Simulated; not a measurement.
## Single-point calculation, with input and output: Ru

System: Ru (P6₃/mmc, 2 atoms in the cell).
Method: DFT, PBE, plane waves, PAW, PAW set soft_1, no spin polarisation.

The structure derives from an entry of the Crystallography Open Database. Some settings of this run were made unusual or wrong on purpose.

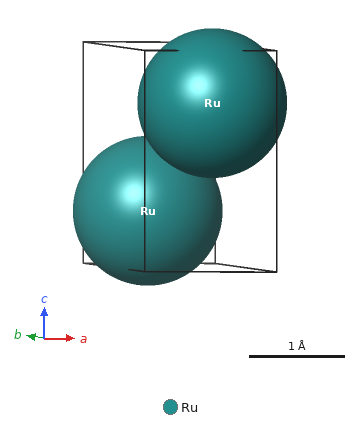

**Figure 1.** The structure as given in the input (spheres-only view of the cell of the calculation, seen at an oblique angle).

### Input
```yaml
crystal:
  lattice:
    - [1.39136539, 0.0, 0.0]
    - [-0.6956827, 1.20495777, 0.0]
    - [0.0, 0.0, 2.33554595]
  atoms:
    - { symbol: Ru, position: [0.3333333333, 0.6666666667, 0.25] }
    - { symbol: Ru, position: [0.6666666667, 0.3333333333, 0.75] }
basis:
  ecutwfc: 420
kpoints:
  mp_grid: { grid: [21, 21, 12] }
hamiltonian:
  xc: pbe
  pseudopotentials: { kind: paw, paw: { folder: soft_1 } }
scf:
  occupations: { method: gaussian, width: 0.15 }
  max_iter: 60
output:
  forces: true
  eigenvalues: true
  stress: true
```

Launched with:
```bash
dft run input.yaml --threads 1 --pin off --max-ram 2048MiB --backend cpu --events-out ev --progress --plain --runs-dir out
```

### Output
```
Engine: dft, aarch64-unknown-linux-gnu
Pseudopotentials: kind: paw
Pseudopotential: Ru, paw, valence charge 16, recommended cutoff 420 eV (normal), [file]
Functional definition: PBE
  parameter kappa = 0.804
  parameter beta = 0.06672455060314922
  exchange = pbe_x(kappa = kappa, mu = beta*pi^2/3)
  correlation = pbe_c(beta = beta)
Crystal: 2 atoms, lattice volume = 3.916 Å³
Basis set: ecut = 420 eV, 73 PW (Γ), exchange–correlation on 20×20×32 points (8 copies of the dense FFT grid, shifted against one another)
Bands: 20, of which v1, the nominal top of the filled ones, is band 16 counted from 1 (15 counted from 0)
Symmetry: 24 space group operations
Space group: P63/mmc (ITA 194), of the structure as read, at distance tolerance 1.6e-5 Å
k-points: 336 of 5292
Non-local potential: Ru, projectors of the file, l = 0: 3, l = 1: 2, l = 2: 2, l = 3: 1
PAW form: soft (Blöchl's): semilocal exchange-correlation on the pseudo side does not see the compensation charge
PAW one-centre angular grid: Ru, 590 points (default); XC on 64 Gauss nodes
Initial density: superposition of atomic densities (chi_scale 0.1, normalization cell)
Initial wavefunctions: pseudopotential atomic-orbital guess
Functional: x = pbe(κ = 0.804, μ = 0.2195149727645171), c = pbe(β = 0.06672455060314922)
SCF iter   1: F=—  HF=-11278.693522 eV  |F-HF|=—  |Δ(HF+E_count)|=         —  Δρ=7.88e-1  dr2=6.64e0  ethr=3.10e-3  ⟨swp⟩=1.0  Hψ=52329  notcnv=0
automatic band count: the SCF goes on with 24 bands, as 20 were too few: the levels above may hold too much charge
preconditioner: auto → none  [metal: Δε(μ)=0.017 eV  Ē_g=64.840 eV  σ=0.150 eV  W_gap=0.06  n_scr=2 (ndim 8)  ℏωp=100.7 eV  f_vac=0.000  D(μ)=0.44/eV (n_scr^D=2)  sad-step TF]
SCF iter   2: F=—  HF=-11288.640036 eV  |F-HF|=—  |Δ(HF+E_count)|=    9.95e0  Δρ=4.10e-1  dr2=1.83e0  ethr=3.10e-3  ⟨swp⟩=3.0  Hψ=20923  notcnv=0  defer=933
SCF iter   3: F=—  HF=-11292.351898 eV  |F-HF|=—  |Δ(HF+E_count)|=    3.71e0  Δρ=2.44e-2  dr2=5.67e-3  ethr=3.10e-3  ⟨swp⟩=3.7  Hψ=19103  notcnv=0  defer=934
SCF iter   4: F=—  HF=-11292.344855 eV  |F-HF|=—  |Δ(HF+E_count)|=   7.04e-3  Δρ=1.93e-3  dr2=3.90e-5  ethr=1.77e-5  ⟨swp⟩=2.5  Hψ=13412  notcnv=0  defer=904
SCF iter   5: F=—  HF=-11292.344830 eV  |F-HF|=—  |Δ(HF+E_count)|=   2.51e-5  Δρ=1.57e-4  dr2=1.92e-7  ethr=1.22e-7  ⟨swp⟩=2.7  Hψ=14003  notcnv=0  defer=904
SCF iter   6: F=-11292.344831 eV  HF=-11292.344831 eV  |F-HF|=4.36e-9  |Δ(HF+E_count)|=   3.86e-7  Δρ=2.75e-5  dr2=8.15e-9  ethr=3.13e-10  ⟨swp⟩=12.8  Hψ=49182  notcnv=0
SCF 1 converged in 6 iterations: F = -11292.344831 eV  dr2 = 8.15e-9
  greatest PAW one-centre occupation: 1.286 electrons in one spin orbital (limit 2), on the Ru atom at site 1 (counted from 0), in its partial waves of l = 2
```

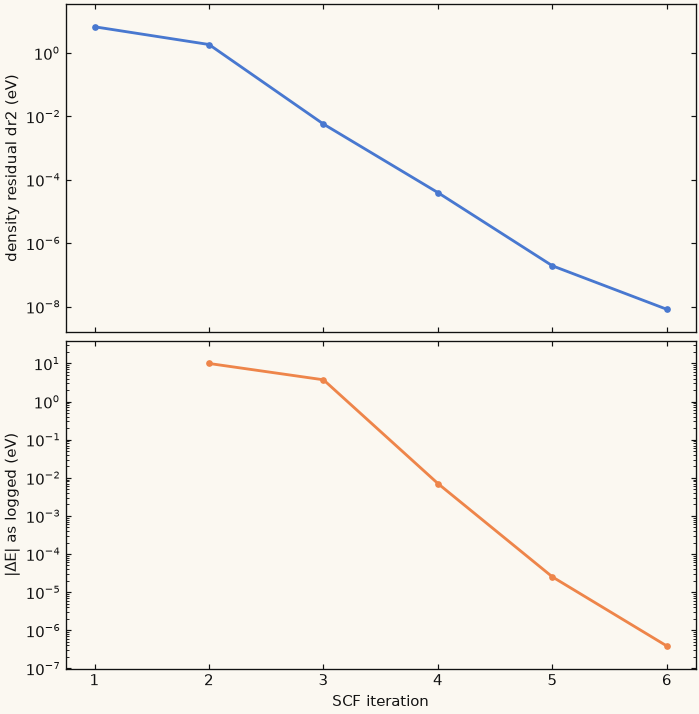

**Figure 2.** Convergence of the self-consistent field: density residual dr2 and size of the energy change against the SCF iteration. The residual falls at every step.

```
SCF converged after 6 iterations
Free energy (F): -11292.344831 eV
Harris-Foulkes:  -11292.344831 eV  (|F-HF|=4.36e-9)
Internal energy: -11292.340394 eV  (E = F + TS)
E sigma→0 (E₀):  -11292.342612 eV
Entropy (-TS):   -0.004437 eV (-2.218 meV/atom)
Fermi energy:    161.516568 eV
--- Per-component energies (eV) ---
  E_band       = 3513.881244
  E_kinetic    = 1663.592227
  E_local      = 1778.352579  (includes V_loc(G=0)·N_el)
  E_nonlocal   = 1364.985340
  E_hartree    = 67.185012
  E_xc         = -405.020462
  E_vxc        = -516.904845  (∫ρ·V_xc dr)
  E_paw        = -7251.728380  (= ΣΔE_a)
  E_vpaw       = -910.516353  (= ΣTr[D̂ρ^β])
  E_aug_tail   = 0.002436  (compensation charges beyond the density's cutoff)
  E_ewald      = -8509.709147
  E_smearing   = -0.004437  (= −TS)
  E_closure    = -0.000000  (closes the sum)
  Σ components = -11292.344831   (vs F -11292.344831, Δ=0.00e0)
--- Forces (eV/Å), atoms counted from 1 ---
  atom   1  Ru    -0.00000000    -0.00000000     0.00000000
  atom   2  Ru     0.00000000     0.00000000     0.00000000
  max |Σ_I F_I| component: 2.96e-16 eV/Å
--- Stress (GPa, compression-positive) ---
    32478.533214       0.000000       0.000000
       -0.000000   32478.533214       0.000000
        0.000000       0.000000   30576.206895
  P = ⅓ Tr σ = 31844.4244 GPa (318444.244 kbar)
--- Band table (eV; the first three rows and the last of 336) ---
  k-point 0: bands = ["29.9531", "51.7782", "58.0169", "113.9468", "113.9468", "121.3723", "121.3723", "122.2577", "127.6463", "130.9042", "136.3917", "136.3917", "141.1876", "141.1876", "142.9505", "144.4730", "144.4730", "150.7578", "153.8791", "153.8791", "158.1243", "167.4473", "196.0322", "196.0322"]
  k-point 1: bands = ["29.8774", "49.5954", "60.4616", "114.0999", "114.0999", "118.1243", "121.4545", "121.4545", "130.9908", "131.0504", "135.1451", "135.1451", "140.3413", "140.3413", "142.3470", "146.0244", "146.0244", "152.2366", "154.9249", "154.9249", "156.8977", "168.9314", "192.7959", "192.7959"]
  k-point 2: bands = ["30.2394", "46.0377", "64.8243", "111.7727", "114.5790", "114.5790", "121.6581", "121.6581", "131.4853", "132.8135", "132.8135", "135.0209", "138.3984", "138.3984", "141.1609", "149.3223", "149.3223", "154.4157", "156.1201", "157.5884", "157.5884", "172.1381", "188.1168", "188.1168"]
  k-point 335: bands = ["65.6216", "65.6216", "67.8479", "67.8479", "70.3612", "70.3612", "107.4456", "107.4456", "122.2895", "122.2895", "123.7643", "123.7643", "156.0699", "156.0699", "156.1203", "156.1203", "162.2043", "162.2043", "196.8073", "196.8073", "198.2441", "198.2441", "200.4900", "200.4900"]
```

### What the run reported

| quantity | value |
| --- | --- |
| outcome | converged |
| space group (tolerance 0.01 Å) | P6₃/mmc (194) |
| electrons treated | 32 |
| free energy | −11292.3448 eV |
| Fermi energy | 161.517 eV |
| gap on the k-point mesh | none (metallic) |
| pressure | 31844.42 GPa |
| largest force (length of the vector) | under 0.001 eV/Å |
| hardware | 1 thread of Arm Neoverse N1, 98 GiB of memory available, shared host |
| wall time | 6.5 s |
| peak memory | 0.29 GiB |

### Diagnosis

This input holds a deliberate fault: a lattice far too small (`crystal.lattice`). The atoms are squeezed together and the pressure is enormous. The program still converged, but the numbers can't be taken as results for the intended system.
